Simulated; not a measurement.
# Al2O3 (Corundum): converging the G0W0 gap

Aim: see how the G0W0 gap of Al2O3 (Corundum) on PBE moves with empty bands and screening cutoff, and what each rung costs.

Program: an electronic-structure code. Level of theory: G0W0 on PBE, plane waves, PAW. Results are calculated unless marked as measured.

## (1) The starting structure

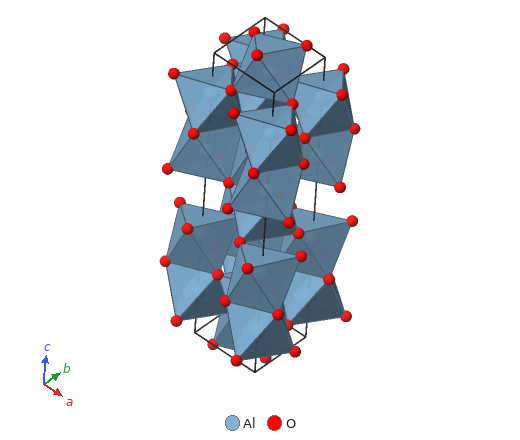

Start, viewed slightly off an axis; aluminium light blue, oxygen red. This picture shows the conventional cell, with its axes. Some periodic images of atoms are drawn too.

The cell and positions come from the Crystallography Open Database and are kept as given unless a step says otherwise. The default PAW set here is soft_2. Its files were made with PBE.

## (2) 125 empty bands, screening to 75 eV

Now the one-shot GW correction: screening in the RPA, then the self-energy of the levels asked for.

File input.yaml:

```yaml
crystal:
  lattice:
    - [2.38025, 1.3742379782, 4.3318666667]
    - [-2.38025, 1.3742379782, 4.3318666667]
    - [0.0, -2.7484759565, 4.3318666667]
  atoms:
    - { symbol: Al, position: [0.35216, 0.35216, 0.35216] }
    - { symbol: Al, position: [0.14784, 0.14784, 0.14784] }
    - { symbol: Al, position: [0.64784, 0.64784, 0.64784] }
    - { symbol: Al, position: [0.85216, 0.85216, 0.85216] }
    - { symbol: O, position: [0.55668, 0.94332, 0.25] }
    - { symbol: O, position: [0.25, 0.55668, 0.94332] }
    - { symbol: O, position: [0.94332, 0.25, 0.55668] }
    - { symbol: O, position: [0.44332, 0.05668, 0.75] }
    - { symbol: O, position: [0.75, 0.44332, 0.05668] }
    - { symbol: O, position: [0.05668, 0.75, 0.44332] }
kpoints:
  mp_grid: { grid: [4, 4, 4] }
hamiltonian:
  xc: pbe
scf:
  occupations: { method: fixed }
gw:
  n_empty_bands: 125
  ecut_chi: 75.0
  qp_bands: [v3, c3]
  qp_kpoints: band_edges
  screening: { model: contour_deformation }
```

Started as:

```sh
$ dft run input.yaml --threads 3 --pin off --max-ram 64512MiB --backend cuda --events-out ev --progress --plain --runs-dir out --devices 1 --max-vram 24GiB  # rebuilt from the run's record
```

Numbers of over 12 decimals in the logs are rounded to 6 here.

The log of the run:

```text
GPUs: using 1 of 1 available (devices: 1).
Engine: dft, x86_64-unknown-linux-gnu
Pseudopotentials: kind: paw
Pseudopotential: Al, paw, valence charge 3, recommended cutoff 420 eV (normal), Al.paw
Pseudopotential: O, paw, valence charge 6, recommended cutoff 420 eV (normal), O.paw
Functional definition: PBE
  parameter kappa = 0.804
  parameter beta = 0.066725
  exchange = pbe_x(kappa = kappa, mu = beta*pi^2/3)
  correlation = pbe_c(beta = beta)
device memory: the entry about to start is reckoned to put 1.7 GiB on a device that reports 71.5 GiB free (of which the cap on the GPU budget leaves the run 24.0 GiB)
GPU FFT provider: cuFFT
GPU libraries: cuBLAS 13.8.1, cuFFT 12.4.0, cuSOLVER 12.3.2
Crystal: 10 atoms, lattice volume = 85.018 Å³
Basis set: ecut = 420 eV, 1653 PW (Γ)
Bands: 34, of which v1, the nominal top of the filled ones, is band 24 counted from 1 (23 counted from 0)
Symmetry: 12 space group operations
Space group: R-3c (ITA 167), of the structure as read, at distance tolerance 4.4e-5 Å
k-points: 13 of 64
Non-local potential: Al, projectors of the file, l = 0: 2, l = 1: 2, l = 2: 1
Non-local potential: O, projectors of the file, l = 0: 2, l = 1: 2, l = 2: 1
PAW form: soft (Blöchl's): semilocal exchange-correlation on the pseudo side does not see the compensation charge
PAW one-centre angular grid: Al, 110 points (default); XC on 64 Gauss nodes
PAW one-centre angular grid: O, 110 points (default); XC on 64 Gauss nodes
Initial density: superposition of atomic densities (neutral atoms: chi_scale 0, normalization atom), corrected by the library's trained network
Initial wavefunctions: pseudopotential atomic-orbital guess
GPU buffer pool allocated for 46656 grid points (all kernels)
GPU transforms: local potential and band sums: pruned to the plane-wave sphere, on 36×36×36
Functional: x = pbe(κ = 0.804, μ = 0.219515), c = pbe(β = 0.066725)
SCF iter   1: F=—  HF=-5569.548618 eV  |F-HF|=—  |Δ(HF+E_count)|=         —  Δρ=1.69e-3  dr2=1.16e-3  ethr=1.77e-3  ⟨swp⟩=5.3  Hψ=1777  notcnv=0  defer=87
preconditioner: auto → Resta (q_TF=auto, 2.480 Å⁻¹)  ε∞=3.5  [insulator: Δε(μ)=6.209 eV  Ē_g=17.621 eV  n_scr=20 (ndim 8)  ℏωp=27.9 eV  f_vac=0.000  ε∞_Penn≈3.5]
SCF iter   2: F=—  HF=-5569.550190 eV  |F-HF|=—  |Δ(HF+E_count)|=   1.57e-3  Δρ=8.67e-4  dr2=2.49e-4  ethr=2.42e-6  ⟨swp⟩=2.1  Hψ=885  notcnv=0  defer=104
SCF iter   3: F=—  HF=-5569.550790 eV  |F-HF|=—  |Δ(HF+E_count)|=   6.00e-4  Δρ=2.46e-4  dr2=2.78e-5  ethr=5.20e-7  ⟨swp⟩=2.0  Hψ=656  notcnv=0  defer=104
SCF iter   4: F=—  HF=-5569.550832 eV  |F-HF|=—  |Δ(HF+E_count)|=   4.24e-5  Δρ=4.77e-5  dr2=1.01e-6  ethr=5.79e-8  ⟨swp⟩=2.0  Hψ=628  notcnv=0  defer=88
iter 5 did not close the SCF: its close was put off for the readings that it lacked (scf_convergence_deferred on its scf_iter line)
SCF iter   5: F=-5569.550833 eV  HF=-5569.550833 eV  |F-HF|=1.08e-8  |Δ(HF+E_count)|=   1.09e-6  Δρ=9.38e-6  dr2=3.27e-8  ethr=2.10e-9  ⟨swp⟩=2.0  Hψ=704  notcnv=0  defer=90
SCF iter   6: F=-5569.550833 eV  HF=-5569.550833 eV  |F-HF|=1.32e-9  |Δ(HF+E_count)|=   2.51e-9  Δρ=2.09e-6  dr2=2.10e-9  ethr=6.81e-11  ⟨swp⟩=10.0  Hψ=2376  notcnv=0
SCF 1 converged in 6 iterations: F = -5569.550833 eV  dr2 = 2.10e-9
  greatest PAW one-centre occupation: 0.859 electrons in one spin orbital (limit 2), on the O atom at site 9 (counted from 0), in its partial waves of l = 0
device memory: the entry about to start is reckoned to put 2.3 GiB on a device that reports 71.0 GiB free (of which the cap on the GPU budget leaves the run 24.0 GiB)
NSCF: frozen V_eff on 13 k-points
the band table was solved once the SCF had ended and its energy, with any forces and stress, was formed, with the checks that follow a solve (1789 applications of the Hamiltonian). They found nothing against the state; the energy, forces and stress were not computed again (output.eigenvalues in the input reference)
device memory: the entry about to start is reckoned to put 3.8 GiB on a device that reports 70.8 GiB free (of which the cap on the GPU budget leaves the run 24.0 GiB)
NSCF: frozen V_eff on 13 k-points
G₀W₀ screening: q 1/13
[... further progress lines ...]
device memory: the entry about to start is reckoned to put 0.5 GiB on a device that reports 73.9 GiB free (of which the cap on the GPU budget leaves the run 24.0 GiB)
NSCF: frozen V_eff on 1 k-points
device memory: the entry about to start is reckoned to put 0.5 GiB on a device that reports 73.9 GiB free (of which the cap on the GPU budget leaves the run 24.0 GiB)
NSCF: frozen V_eff on 1 k-points
device memory: the entry about to start is reckoned to put 0.5 GiB on a device that reports 73.9 GiB free (of which the cap on the GPU budget leaves the run 24.0 GiB)
NSCF: frozen V_eff on 1 k-points
SCF converged after 6 iterations
Free energy (F): -5569.550833 eV
Harris-Foulkes:  -5569.550833 eV  (|F-HF|=1.32e-9)
Internal energy: -5569.550833 eV  (E = F + TS)
E sigma→0 (E₀):  -5569.550833 eV
Fermi energy:    7.750965 eV
--- Per-component energies (eV) ---
  E_band       = 66.968517
  E_kinetic    = 1184.755987
  E_local      = -1979.100557  (includes V_loc(G=0)·N_el)
  E_nonlocal   = 324.570045
  E_hartree    = 734.071986
  E_xc         = -613.960366
  E_vxc        = -697.572498  (∫ρ·V_xc dr)
  E_paw        = -2822.172533  (= ΣΔE_a)
  E_vpaw       = -233.842790  (= ΣTr[D̂ρ^β])
  E_aug_tail   = 0.015174  (compensation charges beyond the density's cutoff)
  E_ewald      = -2397.730569
  E_smearing   = -0.000000  (= −TS)
  E_closure    = 0.000000  (closes the sum)
  Σ components = -5569.550833   (vs F -5569.550833, Δ=0.00e0)
--- Band table (eV; the first three rows and the last of 13) ---
  k-point 0: bands = [... 20 lower, 7.2534, 7.7066, 7.7066, 7.7510, 13.9678, 16.9106, 18.5127, 19.2898, ... 6 higher]
  k-point 1: bands = [... 20 lower, 6.9864, 7.3014, 7.5967, 7.6382, 15.2220, 17.8162, 17.9062, 18.5498, ... 6 higher]
  k-point 2: bands = [... 20 lower, 6.8416, 6.8416, 7.4771, 7.4771, 17.2217, 17.2217, 17.4052, 17.4052, ... 6 higher]
  k-point 12: bands = [... 20 lower, 7.3684, 7.3684, 7.3684, 7.3684, 16.4293, 16.4293, 18.8590, 18.8590, ... 6 higher]
--- G₀W₀: contour deformation, 5 samples at zero and on the imaginary axis and 2 off it, 64 q-points, 125 empty bands' worth ---
  eigenvalues of the whole cell's RPA ε∞ on this k-mesh (on a slab, of 1 + 4πα/V) = 3.1058, 3.1380, 3.1380; static W/v taken at q = 0 is 0.319709
  bands read: the sum over 149 bands ends inside a degenerate multiplet in 3 slots, whose members it reads at an even weight; the widest, k=12: bands 147 to 150 (counted from 1) at 3/4 each
  gw.qp_kpoints: band_edges: 11 of 13 stored k-points solved, in 1 pass; an edge of the gap read off the rows below is read off those points alone
    valence top: of the k-points left out ik 10 came nearest to being solved in a further pass, in band 24 (counted from 1, as in the quasiparticle table): it holds the edge there only if its correction is more favourable than any solved in that band by at least 0.513 eV; those differ by 0.160 eV
    conduction bottom: of the k-points left out ik 10 came nearest to being solved in a further pass, in band 25 (counted from 1, as in the quasiparticle table): it holds the edge there only if its correction is more favourable than any solved in that band by at least 2.760 eV; those differ by 0.415 eV
    ik  band        ε_KS         Σx   Σc(E_QP)       V_xc       Z   E_QP_lin       E_QP  E_QP is
     0    22      7.7066   -26.9900     4.6218   -21.3928  0.8131     6.7249     6.7313  root
     0    23      7.7066   -26.9900     4.6218   -21.3928  0.8131     6.7249     6.7313  root
     0    24      7.7510   -26.9138     4.5803   -21.3873  0.8134     6.7988     6.8048  root
     0    25     13.9678   -11.3835    -3.8310   -16.6328  0.8555    15.3955    15.3861  root
     0    26     16.9106    -7.9116    -4.1849   -13.5347  0.8578    18.3598    18.3488  root
     0    27     18.5127   -10.0280    -4.3306   -16.4078  0.8482    20.5871    20.5618  root
     1    22      7.3014   -26.5359     4.7162   -20.7076  0.8103     6.1804     6.1893  root
     1    23      7.5967   -26.8143     4.6610   -21.1261  0.8121     6.5623     6.5695  root
     1    24      7.6382   -26.8054     4.6412   -21.1611  0.8123     6.6283     6.6351  root
     1    25     15.2220   -11.9853    -3.8104   -17.4196  0.8487    16.8592    16.8460  root
     1    26     17.8162    -9.4428    -4.2428   -15.5046  0.8519    19.6540    19.6352  root
     1    27     17.9062    -8.6801    -4.2260   -14.5585  0.8508    19.5744    19.5586  root
     2    22      6.8416   -26.1453     4.7908   -20.1231  0.8083     5.5986     5.6101  root
     2    23      7.4771   -26.6211     4.7061   -20.8352  0.8108     6.3891     6.3974  root
     2    24      7.4771   -26.6211     4.7061   -20.8352  0.8108     6.3891     6.3974  root
     2    25     17.2217   -10.6074    -4.1197   -16.4907  0.8444    19.0035    18.9853  root
     2    26     17.2217   -10.6074    -4.1197   -16.4907  0.8444    19.0035    18.9853  root
     2    27     17.4052    -9.2525    -4.2204   -15.1779  0.8532    19.1264    19.1103  root
     3    22      7.1554   -26.3637     4.7755   -20.4132  0.8089     5.9703     5.9805  root
     3    23      7.4871   -26.6781     4.6292   -21.0193  0.8123     6.4502     6.4575  root
     3    24      7.5835   -26.8318     4.6602   -21.1425  0.8121     6.5471     6.5544  root
     3    25     15.4852   -11.9691    -3.8346   -17.4618  0.8476    17.1573    17.1432  root
     3    26     17.8853    -9.5193    -4.2478   -15.6005  0.8515    19.7378    19.7187  root
     3    27     17.9292    -8.6835    -4.2174   -14.5400  0.8499    19.5841    19.5683  root
[...]
9    26     17.2598   -11.6040    -4.1664   -17.6914  0.8422    19.2028    19.1809  root
     9    27     17.5566    -7.6726    -4.1416   -13.3048  0.8544    19.0597    19.0473  root
    12    22      7.3684   -26.7487     4.6922   -20.9898  0.8114     6.2937     6.3017  root
    12    23      7.3684   -26.7487     4.6922   -20.9898  0.8114     6.2937     6.3017  root
    12    24      7.3684   -26.7487     4.6922   -20.9898  0.8114     6.2937     6.3017  root
    12    25     16.4293   -10.5419    -4.0544   -16.2397  0.8481    18.0876    18.0727  root
    12    26     16.4293   -10.5419    -4.0544   -16.2397  0.8481    18.0876    18.0727  root
    12    27     18.8590    -7.1141    -4.3482   -13.0268  0.8570    20.4378    20.4236  root
```

Elapsed: 6.5 s, on 1 × NVIDIA H100 80GB HBM3 (shared by 3 runs) with 3 threads of AMD EPYC 7R13 (Zen 3), shared host; peak memory 1.2 GiB; 9.8 s of CPU time.

Numbers from this step:

- bands summed: 149
- RPA ε∞ on this mesh (eigenvalues): 3.106, 3.138, 3.138
- plane waves in the screening matrix: 121
- q-points in the mesh: 64
- G0W0 gap on the mesh: 8.581 eV
- k of the valence top: 0, 0, 0
- k of the conduction bottom: 0, 0, 0
- starting gap on the mesh: 6.217 eV
- Z at the valence top: 0.8134
- Z at the conduction bottom: 0.8555
- least direct G0W0 gap on the computed points: 8.581 eV

The gap on the mesh goes from 6.22 eV to 8.58 eV, a correction of +2.36 eV. Between the two edge states, bare exchange in place of the xc potential would open the gap by 10.78 eV, and correlation takes back 8.41 eV.

## (3) 354 empty bands, screening to 150 eV

Bands and screening cutoff are moved together, since each hides the error of the other.

Changes to input.yaml since step 2:

```diff
@@ -23,4 +23,4 @@
 gw:
-  n_empty_bands: 125
-  ecut_chi: 75.0
+  n_empty_bands: 354
+  ecut_chi: 150.0
   qp_bands: [v3, c3]
```

The log of the run:

```text
GPUs: using 1 of 1 available (devices: 1).
[...]
GPU FFT provider: cuFFT
GPU libraries: cuBLAS 13.8.1, cuFFT 12.4.0, cuSOLVER 12.3.2
Crystal: 10 atoms, lattice volume = 85.018 Å³
Basis set: ecut = 420 eV, 1653 PW (Γ)
Bands: 34, of which v1, the nominal top of the filled ones, is band 24 counted from 1 (23 counted from 0)
[... 1 set-up line as in the run before ...]
[...]
k-points: 13 of 64
[...]
GPU buffer pool allocated for 46656 grid points (all kernels)
[...]
SCF iter   1: F=—  HF=-5569.548618 eV  |F-HF|=—  |Δ(HF+E_count)|=         —  Δρ=1.69e-3  dr2=1.16e-3  ethr=1.77e-3  ⟨swp⟩=5.3  Hψ=1777  notcnv=0  defer=87
[...]
SCF iter   6: F=-5569.550833 eV  HF=-5569.550833 eV  |F-HF|=1.32e-9  |Δ(HF+E_count)|=   2.51e-9  Δρ=2.09e-6  dr2=2.10e-9  ethr=6.81e-11  ⟨swp⟩=10.0  Hψ=2376  notcnv=0
SCF 1 converged in 6 iterations: F = -5569.550833 eV  dr2 = 2.10e-9
[...]
NSCF: frozen V_eff on 13 k-points
[...]
G₀W₀ screening: q 1/13
[... further progress lines ...]
[...]
SCF converged after 6 iterations
Free energy (F): -5569.550833 eV
[...]
Internal energy: -5569.550833 eV  (E = F + TS)
E sigma→0 (E₀):  -5569.550833 eV
Fermi energy:    7.750965 eV
[...]
--- Band table (eV; the first three rows and the last of 13) ---
  k-point 0: bands = [... 20 lower, 7.2534, 7.7066, 7.7066, 7.7510, 13.9678, 16.9106, 18.5127, 19.2898, ... 6 higher]
  k-point 1: bands = [... 20 lower, 6.9864, 7.3014, 7.5967, 7.6382, 15.2220, 17.8162, 17.9062, 18.5498, ... 6 higher]
  k-point 2: bands = [... 20 lower, 6.8416, 6.8416, 7.4771, 7.4771, 17.2217, 17.2217, 17.4052, 17.4052, ... 6 higher]
  k-point 12: bands = [... 20 lower, 7.3684, 7.3684, 7.3684, 7.3684, 16.4293, 16.4293, 18.8590, 18.8590, ... 6 higher]
[...]
0    22      7.7066   -26.9900     4.2029   -21.3928  0.8070     6.2994     6.3123  root
     0    23      7.7066   -26.9900     4.2029   -21.3928  0.8070     6.2994     6.3123  root
     0    24      7.7510   -26.9138     4.1499   -21.3873  0.8077     6.3619     6.3744  root
     0    25     13.9678   -11.3835    -3.9311   -16.6328  0.8504    15.2936    15.2860  root
     0    26     16.9106    -7.9116    -4.3736   -13.5347  0.8556    18.1681    18.1601  root
     0    27     18.5127   -10.0280    -4.6220   -16.4078  0.8458    20.2882    20.2705  root
     1    22      7.3014   -26.5359     4.3385   -20.7076  0.8045     5.7957     5.8116  root
     1    23      7.5967   -26.8143     4.2568   -21.1261  0.8061     6.1512     6.1653  root
[...]
12    24      7.3684   -26.7487     4.2949   -20.9898  0.8056     5.8894     5.9044  root
    12    25     16.4293   -10.5419    -4.2579   -16.2397  0.8439    17.8801    17.8692  root
    12    26     16.4293   -10.5419    -4.2579   -16.2397  0.8439    17.8801    17.8692  root
    12    27     18.8590    -7.1141    -4.5791   -13.0268  0.8560    20.2026    20.1926  root
```

Wall time 19 s (1 × NVIDIA H100 80GB HBM3 (shared by 3 runs) with 3 threads); peak memory 1.5 GiB; 29 s of CPU time.

This step gave:

| Item | Value |
| --- | --- |
| bands summed | 378 |
| RPA ε∞ on this mesh (eigenvalues) | 3.063, 3.091, 3.091 |
| plane waves in the screening matrix | 339 |
| q-points in the mesh | 64 |
| G0W0 gap on the mesh | 8.912 eV |
| k of the valence top | 0, 0, 0 |
| k of the conduction bottom | 0, 0, 0 |
| starting gap on the mesh | 6.217 eV |
| Z at the valence top | 0.8077 |
| Z at the conduction bottom | 0.8504 |
| least direct G0W0 gap on the computed points | 8.912 eV |

Against the run with 4×4×4 mesh, 125 empty bands, screening to 75 eV, the gap moves by +0.33 eV.

## (4) Changing the frequency model: 4×4×4 mesh, 354 empty bands, screening to 150 eV, plasmon pole

A plasmon pole stands in for the full frequency dependence of the screening; this run shows what that costs in accuracy.

Changes to input.yaml since step 3:

```diff
@@ -27,2 +27,2 @@
   qp_kpoints: band_edges
-  screening: { model: contour_deformation }
+  screening: { model: godby_needs }
```

The log of the run:

```text
GPUs: using 1 of 1 available (devices: 1).
[...]
GPU FFT provider: cuFFT
GPU libraries: cuBLAS 13.8.1, cuFFT 12.4.0, cuSOLVER 12.3.2
Crystal: 10 atoms, lattice volume = 85.018 Å³
Basis set: ecut = 420 eV, 1653 PW (Γ)
Bands: 34, of which v1, the nominal top of the filled ones, is band 24 counted from 1 (23 counted from 0)
[... 1 set-up line as in the run before ...]
[...]
k-points: 13 of 64
[...]
1    23      7.5967   -26.8143     4.3236   -21.1261  0.8121     6.2230     6.2320  root
[...]
12    24      7.3684   -26.7487     4.3604   -20.9898  0.8118     5.9600     5.9699  root
    12    25     16.4293   -10.5419    -4.2228   -16.2397  0.8484    17.9127    17.9043  root
    12    26     16.4293   -10.5419    -4.2228   -16.2397  0.8484    17.9127    17.9043  root
    12    27     18.8590    -7.1141    -4.5406   -13.0268  0.8616    20.2385    20.2311  root
[key lines of the parts left out:]
SCF converged after 6 iterations
Free energy (F): -5569.550833 eV
Fermi energy:    7.750965 eV
```

The job ended after 20 s (1 × NVIDIA H100 80GB HBM3 (shared by 3 runs) with 3 threads; peak memory 2.3 GiB; 43 s of CPU time).

This step gave:

```
bands summed                                 : 378
plasmon-pole fit frequency                   : 27.90 eV
RPA ε∞ on this mesh (eigenvalues)            : 3.063, 3.091, 3.091
plane waves in the screening matrix          : 339
G0W0 gap on the mesh                         : 8.867 eV
k of the valence top                         : 0, 0, 0
k of the conduction bottom                   : 0, 0, 0
starting gap on the mesh                     : 6.217 eV
least direct G0W0 gap on the computed points : 8.867 eV
```

Against the run with 4×4×4 mesh, 354 empty bands, screening to 150 eV, the gap moves by −0.05 eV.

## (5) Convergence and cost

Times are wall times on 1 × NVIDIA H100 80GB HBM3 (shared by 3 runs) with 3 threads of AMD EPYC 7R13 (Zen 3), shared host, good to a factor of about two.

```tsv
mesh	files	frequency	bands summed	cutoff (eV)	start (eV)	G0W0 (eV)	time	host memory (GiB)
4×4×4	default PAW	contour deformation	149	75	6.217	8.581	6.5 s	1.2
4×4×4	default PAW	contour deformation	378	150	6.217	8.912	19 s	1.5
4×4×4	default PAW	plasmon pole	378	150	6.217	8.867	20 s	2.3
```

The parts of the quasiparticle energy at the two band edges (eV; QP = start + Σx + Σc − Vxc):

```tsv
run	edge	start	Σx	Σc	Vxc	Z	QP
149 bands	valence top	7.75	-26.91	4.58	-21.39	0.81	6.80
149 bands	conduction bottom	13.97	-11.38	-3.83	-16.63	0.86	15.39
378 bands	valence top	7.75	-26.91	4.15	-21.39	0.81	6.37
378 bands	conduction bottom	13.97	-11.38	-3.93	-16.63	0.85	15.29
```

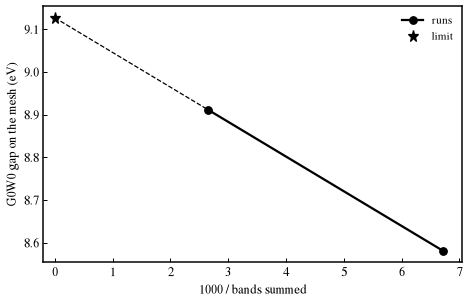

The gap against one over the number of bands; the dashed line carries the two highest rungs to the limit.

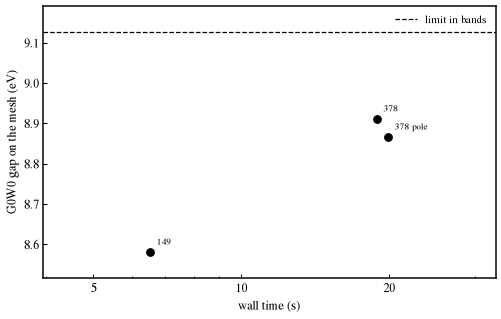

Result against wall time.

## (6) Results

| Quantity | Value |
| --- | --- |
| 149 bands, 75 eV | 8.581 eV |
| 378 bands, 150 eV | 8.912 eV |
| estimated limit in bands and cutoff | 9.13 eV |
| mesh and start | 4×4×4, PBE |

A line in one over the bands through the two rungs gives 9.13 eV, +0.21 eV from the top rung; with two points alone it is an unchecked estimate. The rungs stand 0.55 eV (149 bands) and 0.21 eV (378 bands) from it. From 149 to 378 bands the gap moves by +0.33 eV while the time grows 2.9-fold. Σc changes by −0.43 eV at the valence top and −0.10 eV at the conduction bottom, so the valence edge carries most of the change. The plasmon-pole model gives −0.05 eV against contour deformation, 2 % of the correction, and saved no time in this program.

[Paths, hosts, dates, memory and timing lines, banners, echoed tables and standing remarks are left out of the program output.]

[Logs are printed without paths, hosts, clocks, repeated set-up lines and the standing remarks that a program may print on its own settings, such as how far it seeks lower states.]

[Runs of the session that timed out or met a known fault of the program may be left out.]

[Cells called generated may have been cut or substituted from an entry of the Crystallography Open Database or the Materials Project.]

[Hosts, paths, dates, database ids (printed as entryN), source tags and the programs' standing remarks are cut or masked in the printed files.]
